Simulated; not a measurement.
# Au: geometry relaxation (part 1 of 2)

System: Au (C2/m, 4 atoms in the cell).
Method: DFT LDA, scalar-relativistic, plane waves, PAW, no spin polarisation.

The structure derives from a Materials Project entry. It belongs to a series of runs on one base structure; here: film's bulk on the substrate's plane, third vector and atoms relaxed.

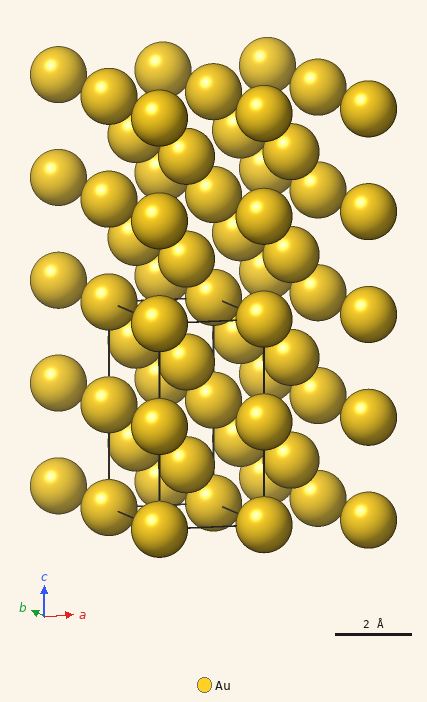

Figure 1. The structure as given in the input (spheres-only view of the reduced cell, repeated 2 × 2 × 2, seen slightly off an axis).

## Results in brief

- outcome: converged
- space group (tolerance 0.01 Å): C2/m (12)
- electrons treated: 76
- free energy: −51459.7940 eV
- Fermi energy: 21.090 eV
- gap on the k-point mesh: none (metallic)
- pressure: 0.36 GPa
- final volume: 66.30 Å³
- largest force (length of the vector) at the end: under 0.001 eV/Å
- final cell: a = 5.152 Å, b = 5.520 Å, c = 2.843 Å, α = 90.00°, β = 124.93°, γ = 90.00°
- hardware: 8 threads of Intel Xeon @ 2.70GHz, 189 GiB of memory available, shared host
- wall time: 22 s (CPU time 2.7 min)
- peak memory: 0.82 GiB

Spin–orbit coupling is left out, which matters for Au.

## The input
```yaml
crystal:
  lattice:
    - [5.1522601983, 0.0, 0.0]
    - [0.0, 5.5202952867, 0.0]
    - [-1.7174200661, 0.0, 2.3349542095]
  atoms:
    - { symbol: Au, position: [0.0, 0.5, 0.0] }
    - { symbol: Au, position: [0.5, 0.75, 0.0] }
    - { symbol: Au, position: [0.0, 0.0, 0.0] }
    - { symbol: Au, position: [0.5, 0.25, 0.0] }
basis:
  ecutwfc: 420
kpoints:
  mp_grid: { grid: [7, 6, 15] }
hamiltonian:
  xc: lda
scf:
  occupations: { method: gaussian, width: 0.1 }
output:
  forces: true
  stress: true
  eigenvalues: true
relax:
  adjacent_minimum: "off"
  f_tol: 0.01
  max_steps: 50
  cell: { fix: [a, b, gamma], stress_tol: 0.1 }
```

Launch command:
```bash
dft run input.yaml --threads 8 --pin off --max-ram 20480MiB --backend cpu --events-out ev --progress --plain --runs-dir out
```

## What the program printed
```
Engine: dft, x86_64-unknown-linux-gnu
Pseudopotentials: kind: paw
Pseudopotential: Au, paw, valence charge 19, recommended cutoff 420 eV (normal), Au.paw
Functional definition: SPW92
  exchange = slater_x
  correlation = pw_c
Crystal: 4 atoms, lattice volume = 66.411 Å³
Basis set: ecut = 420 eV, 1313 PW (Γ)
Bands: 46, of which v1, the nominal top of the filled ones, is band 38 counted from 1 (37 counted from 0)
Symmetry: 16 space group operations
Space group: C2/m (ITA 12), of the structure as read, at distance tolerance 4.0e-5 Å
k-points: 212 of 630
Non-local potential: Au, projectors of the file, l = 0: 3, l = 1: 2, l = 2: 2, l = 3: 1
PAW form: soft (Blöchl's): semilocal exchange-correlation on the pseudo side does not see the compensation charge
PAW frozen core: Au, regenerated for the run's functional, and the local potential with it (the file was generated under x = pbe(κ = 0.804, μ = 0.2195149727645171), c = pbe(β = 0.06672455060314922))
PAW one-centre angular grid: Au, 590 points (default); XC on 64 Gauss nodes
Initial density: superposition of atomic densities (neutral atoms: chi_scale 0, normalization atom), corrected by the library's trained network
Initial wavefunctions: pseudopotential atomic-orbital guess
Functional: x = slater, c = lda
SCF iter   1: F=—  HF=-51459.790116 eV  |F-HF|=—  |Δ(HF+E_count)|=         —  Δρ=8.27e-3  dr2=2.95e-2  ethr=1.77e-3  ⟨swp⟩=6.0  Hψ=32040  notcnv=0  defer=153
preconditioner: auto → Kerker (q_TF=auto, 2.790 Å⁻¹)  [metal: Δε(μ)=0.029 eV  Ē_g=11.030 eV  σ=0.100 eV  W_gap=0.16  n_scr=24 (ndim 8)  ℏωp=30.2 eV  f_vac=0.000  D(μ)=1.13/eV (n_scr^D=4)]
SCF iter   2: F=—  HF=-51459.784606 eV  |F-HF|=—  |Δ(HF+E_count)|=   5.51e-3  Δρ=3.99e-3  dr2=5.65e-3  ethr=3.88e-5  ⟨swp⟩=2.3  Hψ=15932  notcnv=0  defer=195
SCF iter   3: F=—  HF=-51459.782556 eV  |F-HF|=—  |Δ(HF+E_count)|=   2.05e-3  Δρ=5.96e-4  dr2=7.85e-5  ethr=7.43e-6  ⟨swp⟩=2.0  Hψ=12736  notcnv=0  defer=195
SCF iter   4: F=—  HF=-51459.782546 eV  |F-HF|=—  |Δ(HF+E_count)|=   1.01e-5  Δρ=7.59e-5  dr2=1.90e-6  ethr=1.03e-7  ⟨swp⟩=2.0  Hψ=15941  notcnv=0  defer=195
iter 5 did not close the SCF: its close was put off for the readings that it lacked (scf_convergence_deferred on its scf_iter line)
SCF iter   5: F=-51459.782546 eV  HF=-51459.782546 eV  |F-HF|=2.16e-8  |Δ(HF+E_count)|=   6.72e-8  Δρ=1.17e-5  dr2=7.92e-8  ethr=2.49e-9  ⟨swp⟩=3.0  Hψ=19211  notcnv=0  defer=195
SCF iter   6: F=-51459.782546 eV  HF=-51459.782546 eV  |F-HF|=7.35e-10  |Δ(HF+E_count)|=   8.56e-9  Δρ=2.21e-6  dr2=2.90e-9  ethr=1.04e-10  ⟨swp⟩=5.8  Hψ=36713  notcnv=0
SCF 1 converged in 6 iterations: F = -51459.782546 eV  dr2 = 2.90e-9
  greatest PAW one-centre occupation: 1.003 electrons in one spin orbital (limit 2), on the Au atom at site 3 (counted from 0), in its partial waves of l = 0
relax step   1: F+E_penalty+E_count = -51459.78254567 eV  Δ(F+E_penalty+E_count) = +0.000e0 eV  max|allowed force component| = 2.588e-27 eV/Å  Δτ_max = 0.0000 Å  P = +0.232 GPa  Ω = 66.411 Å³  fix = [a, b, gamma]  reactions: a -2.345, b +3.016 GPa  (6 SCF iters, dr2 threshold 1.00e-7 eV, accepted)
Crystal: 4 atoms, lattice volume = 66.325 Å³
Basis set: ecut = 420 eV, 1307 PW (Γ)
Initial density: handed on by an earlier stage of this run
Initial wavefunctions: those handed on with the density
iter 1 solved again at ethr=9.02e-7 eV; its pass at ethr=3.10e-3 eV (dr2=6.86e-4 eV) is discarded
SCF iter   1: F=—  HF=-51459.792324 eV  |F-HF|=—  |Δ(HF+E_count)|=         —  Δρ=1.60e-3  dr2=5.18e-4  ethr=9.02e-7  ⟨swp⟩=2.0  Hψ=46374  notcnv=0
preconditioner: auto → Kerker (q_TF=auto, 2.791 Å⁻¹)  [metal: Δε(μ)=0.031 eV  Ē_g=11.078 eV  σ=0.100 eV  W_gap=0.17  n_scr=24 (ndim 8)  ℏωp=30.2 eV  f_vac=0.000  D(μ)=0.74/eV (n_scr^D=2)]
SCF iter   2: F=—  HF=-51459.792206 eV  |F-HF|=—  |Δ(HF+E_count)|=   1.19e-4  Δρ=8.91e-4  dr2=1.71e-4  ethr=6.81e-7  ⟨swp⟩=1.0  Hψ=9752  notcnv=0
SCF iter   3: F=—  HF=-51459.792145 eV  |F-HF|=—  |Δ(HF+E_count)|=   6.07e-5  Δρ=5.59e-5  dr2=8.36e-7  ethr=2.26e-7  ⟨swp⟩=2.9  Hψ=17259  notcnv=0
SCF iter   4: F=-51459.792145 eV  HF=-51459.792145 eV  |F-HF|=1.66e-8  |Δ(HF+E_count)|=   9.19e-8  Δρ=1.02e-5  dr2=5.07e-8  ethr=5.26e-10  ⟨swp⟩=5.3  Hψ=36406  notcnv=0
SCF 2 converged in 4 iterations: F = -51459.792145 eV  dr2 = 5.07e-8
relax step   2: F+E_penalty+E_count = -51459.79214515 eV  Δ(F+E_penalty+E_count) = -9.599e-3 eV  max|allowed force component| = 7.573e-28 eV/Å  Δτ_max = 0.0000 Å  P = +0.324 GPa  Ω = 66.325 Å³  energy of the carried Pulay correction = +2.117e-5 eV  fix = [a, b, gamma]  reactions: a -2.006, b +3.027 GPa  (4 SCF iters, dr2 threshold 4.00e-7 eV, accepted)
Crystal: 4 atoms, lattice volume = 66.002 Å³
Basis set: ecut = 420 eV, 1293 PW (Γ)
iter 1 solved again at ethr=7.53e-7 eV; its pass at ethr=3.10e-3 eV (dr2=5.73e-4 eV) is discarded
SCF iter   1: F=—  HF=-51459.790099 eV  |F-HF|=—  |Δ(HF+E_count)|=         —  Δρ=1.75e-3  dr2=5.42e-4  ethr=7.53e-7  ⟨swp⟩=1.7  Hψ=48831  notcnv=0
preconditioner: auto → Kerker (q_TF=auto, 2.793 Å⁻¹)  [metal: Δε(μ)=0.049 eV  Ē_g=11.111 eV  σ=0.100 eV  W_gap=0.27  n_scr=24 (ndim 8)  ℏωp=30.3 eV  f_vac=0.000  D(μ)=0.67/eV (n_scr^D=2)]
SCF iter   2: F=—  HF=-51459.790000 eV  |F-HF|=—  |Δ(HF+E_count)|=   9.86e-5  Δρ=9.71e-4  dr2=1.73e-4  ethr=7.13e-7  ⟨swp⟩=1.0  Hψ=9752  notcnv=0
SCF iter   3: F=—  HF=-51459.789953 eV  |F-HF|=—  |Δ(HF+E_count)|=   4.78e-5  Δρ=6.18e-5  dr2=1.40e-6  ethr=2.28e-7  ⟨swp⟩=2.4  Hψ=15945  notcnv=0
SCF iter   4: F=-51459.789953 eV  HF=-51459.789953 eV  |F-HF|=3.52e-8  |Δ(HF+E_count)|=   3.57e-8  Δρ=1.62e-5  dr2=1.24e-7  ethr=5.26e-10  ⟨swp⟩=5.3  Hψ=36943  notcnv=0
SCF 3 converged in 4 iterations: F = -51459.789953 eV  dr2 = 1.24e-7
relax step   3: F+E_penalty+E_count = -51459.78995266 eV  Δ(F+E_penalty+E_count) = +2.192e-3 eV  max|allowed force component| = 3.506e-28 eV/Å  Δτ_max = 0.0000 Å  P = +1.263 GPa  Ω = 66.002 Å³  energy of the carried Pulay correction = +1.067e-4 eV  fix = [a, b, gamma]  (4 SCF iters, dr2 threshold 4.00e-7 eV, rejected (line search))
Crystal: 4 atoms, lattice volume = 66.477 Å³
Basis set: ecut = 420 eV, 1305 PW (Γ)
iter 1 solved again at ethr=2.59e-7 eV; its pass at ethr=3.10e-3 eV (dr2=1.97e-4 eV) is discarded
SCF iter   1: F=—  HF=-51459.793719 eV  |F-HF|=—  |Δ(HF+E_count)|=         —  Δρ=1.13e-3  dr2=3.05e-4  ethr=2.59e-7  ⟨swp⟩=2.0  Hψ=47792  notcnv=0
preconditioner: auto → Kerker (q_TF=auto, 2.790 Å⁻¹)  [metal: Δε(μ)=0.022 eV  Ē_g=11.051 eV  σ=0.100 eV  W_gap=0.12  n_scr=24 (ndim 8)  ℏωp=30.2 eV  f_vac=0.000  D(μ)=0.68/eV (n_scr^D=2)]
SCF iter   2: F=—  HF=-51459.793658 eV  |F-HF|=—  |Δ(HF+E_count)|=   6.04e-5  Δρ=6.28e-4  dr2=9.15e-5  ethr=2.59e-7  ⟨swp⟩=1.0  Hψ=9752  notcnv=0
SCF iter   3: F=—  HF=-51459.793632 eV  |F-HF|=—  |Δ(HF+E_count)|=   2.61e-5  Δρ=5.49e-5  dr2=9.95e-7  ethr=1.20e-7  ⟨swp⟩=2.6  Hψ=15346  notcnv=0
SCF iter   4: F=—  HF=-51459.793626 eV  |F-HF|=—  |Δ(HF+E_count)|=   6.13e-6  Δρ=1.24e-5  dr2=7.08e-8  ethr=1.31e-9  ⟨swp⟩=1.3  Hψ=10865  notcnv=0
SCF iter   5: F=—  HF=-51459.793626 eV  |F-HF|=—  |Δ(HF+E_count)|=   6.02e-9  Δρ=2.35e-6  dr2=3.60e-9  ethr=9.31e-11  ⟨swp⟩=1.2  Hψ=10199  notcnv=0
SCF iter   6: F=—  HF=-51459.793626 eV  |F-HF|=—  |Δ(HF+E_count)|=  5.82e-10  Δρ=5.56e-7  dr2=1.82e-10  ethr=4.73e-12  ⟨swp⟩=2.0  Hψ=14137  notcnv=0
SCF iter   7: F=-51459.793626 eV  HF=-51459.793626 eV  |F-HF|=0.00e0  |Δ(HF+E_count)|=  3.64e-11  Δρ=1.23e-7  dr2=7.69e-12  ethr=1.00e-12  ⟨swp⟩=4.0  Hψ=29248  notcnv=0
SCF 4 converged in 7 iterations: F = -51459.793626 eV  dr2 = 7.69e-12
relax step   4: F+E_penalty+E_count = -51459.79362624 eV  Δ(F+E_penalty+E_count) = -1.481e-3 eV  max|allowed force component| = 1.215e-28 eV/Å  Δτ_max = 0.0000 Å  P = -0.150 GPa  Ω = 66.477 Å³  energy of the carried Pulay correction = -2.172e-5 eV  fix = [a, b, gamma]  reactions: a -2.244, b +2.484 GPa  (7 SCF iters, accepted)
Crystal: 4 atoms, lattice volume = 66.213 Å³
Basis set: ecut = 420 eV, 1301 PW (Γ)
iter 1 solved again at ethr=2.05e-7 eV; its pass at ethr=3.10e-3 eV (dr2=1.56e-4 eV) is discarded
SCF iter   1: F=—  HF=-51459.793990 eV  |F-HF|=—  |Δ(HF+E_count)|=         —  Δρ=3.92e-4  dr2=5.75e-5  ethr=2.05e-7  ⟨swp⟩=3.0  Hψ=42742  notcnv=0
preconditioner: auto → Kerker (q_TF=auto, 2.792 Å⁻¹)  [metal: Δε(μ)=0.015 eV  Ē_g=11.081 eV  σ=0.100 eV  W_gap=0.08  n_scr=24 (ndim 8)  ℏωp=30.3 eV  f_vac=0.000  D(μ)=0.66/eV (n_scr^D=2)]
SCF iter   2: F=—  HF=-51459.793976 eV  |F-HF|=—  |Δ(HF+E_count)|=   1.33e-5  Δρ=2.17e-4  dr2=1.54e-5  ethr=7.57e-8  ⟨swp⟩=1.0  Hψ=9897  notcnv=0
SCF iter   3: F=-51459.793972 eV  HF=-51459.793972 eV  |F-HF|=6.22e-8  |Δ(HF+E_count)|=   4.55e-6  Δρ=2.85e-5  dr2=3.22e-7  ethr=5.26e-10  ⟨swp⟩=3.4  Hψ=41669  notcnv=0
SCF 5 converged in 3 iterations: F = -51459.793972 eV  dr2 = 3.22e-7
relax step   5: F+E_penalty+E_count = -51459.79397177 eV  Δ(F+E_penalty+E_count) = -3.455e-4 eV  max|allowed force component| = 9.742e-28 eV/Å  Δτ_max = 0.0000 Å  P = +0.623 GPa  Ω = 66.213 Å³  energy of the carried Pulay correction = +5.048e-5 eV  fix = [a, b, gamma]  reactions: a -1.574, b +3.077 GPa  (3 SCF iters, dr2 threshold 4.00e-7 eV, accepted)
Crystal: 4 atoms, lattice volume = 66.301 Å³
iter 1 solved again at ethr=1.92e-8 eV; its pass at ethr=3.10e-3 eV (dr2=1.46e-5 eV) is discarded
SCF iter   1: F=—  HF=-51459.794052 eV  |F-HF|=—  |Δ(HF+E_count)|=         —  Δρ=1.11e-4  dr2=4.22e-6  ethr=1.92e-8  ⟨swp⟩=3.0  Hψ=41754  notcnv=0
preconditioner: auto → Kerker (q_TF=auto, 2.791 Å⁻¹)  [metal: Δε(μ)=0.011 eV  Ē_g=11.070 eV  σ=0.100 eV  W_gap=0.06  n_scr=24 (ndim 8)  ℏωp=30.2 eV  f_vac=0.000  D(μ)=0.66/eV (n_scr^D=2)]
SCF iter   2: F=—  HF=-51459.794051 eV  |F-HF|=—  |Δ(HF+E_count)|=   1.00e-6  Δρ=5.97e-5  dr2=1.09e-6  ethr=5.55e-9  ⟨swp⟩=1.0  Hψ=9775  notcnv=0
SCF iter   3: F=-51459.794051 eV  HF=-51459.794051 eV  |F-HF|=2.34e-9  |Δ(HF+E_count)|=   3.79e-7  Δρ=6.55e-6  dr2=1.46e-8  ethr=4.41e-10  ⟨swp⟩=5.6  Hψ=35766  notcnv=0
SCF 6 converged in 3 iterations: F = -51459.794051 eV  dr2 = 1.46e-8
relax step   6: F+E_penalty+E_count = -51459.79405058 eV  Δ(F+E_penalty+E_count) = -7.881e-5 eV  max|allowed force component| = 5.711e-28 eV/Å  Δτ_max = 0.0000 Å  P = +0.363 GPa  Ω = 66.301 Å³  energy of the carried Pulay correction = +2.647e-5 eV  fix = [a, b, gamma]  reactions: a -1.802, b +2.881 GPa  (3 SCF iters, dr2 threshold 3.35e-7 eV, accepted)
Initial wavefunctions: pseudopotential atomic-orbital guess (no wavefunctions were taken with the density)
iter 1 solved again at ethr=4.23e-9 eV; its pass at ethr=3.10e-3 eV (dr2=3.21e-6 eV) is discarded
SCF iter   1: F=—  HF=-51459.794012 eV  |F-HF|=—  |Δ(HF+E_count)|=         —  Δρ=8.35e-5  dr2=2.60e-7  ethr=4.23e-9  ⟨swp⟩=4.2  Hψ=64203  notcnv=0
SCF iter   2: F=—  HF=-51459.794012 eV  |F-HF|=—  |Δ(HF+E_count)|=   1.62e-7  Δρ=4.30e-5  dr2=6.96e-8  ethr=3.41e-10  ⟨swp⟩=1.0  Hψ=9754  notcnv=0
SCF iter   3: F=—  HF=-51459.794013 eV  |F-HF|=—  |Δ(HF+E_count)|=   4.05e-7  Δρ=8.94e-7  dr2=1.81e-10  ethr=9.16e-11  ⟨swp⟩=2.3  Hψ=17170  notcnv=0
SCF iter   4: F=-51459.794013 eV  HF=-51459.794013 eV  |F-HF|=7.28e-12  |Δ(HF+E_count)|=  4.37e-11  Δρ=2.05e-7  dr2=1.46e-11  ethr=1.00e-12  ⟨swp⟩=5.0  Hψ=30987  notcnv=0
SCF 7 converged in 4 iterations: F = -51459.794013 eV  dr2 = 1.46e-11
relax step   7: F+E_penalty+E_count = -51459.79401259 eV  Δ(F+E_penalty+E_count) = +3.799e-5 eV  max|allowed force component| = 3.108e-28 eV/Å  Δτ_max = 0.0000 Å  P = +0.363 GPa  Ω = 66.301 Å³  fix = [a, b, gamma]  reactions: a -1.802, b +2.881 GPa  stress off target by 1.05e-2 GPa on what of the cell is left free  SCF on the basis re-selected at this cell (its energy is not comparable with the rows above)  (4 SCF iters)
```

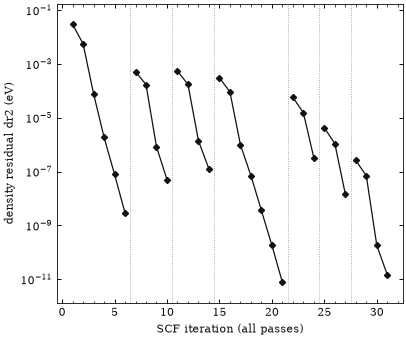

Figure 2. Convergence of the self-consistent field: density residual dr2 against the SCF iteration. The dotted lines part the SCF passes of the relaxation: geometry steps, rejected trials and re-solves on a re-selected basis. The 7 passes take 3 to 7 iterations each, 31 in all.
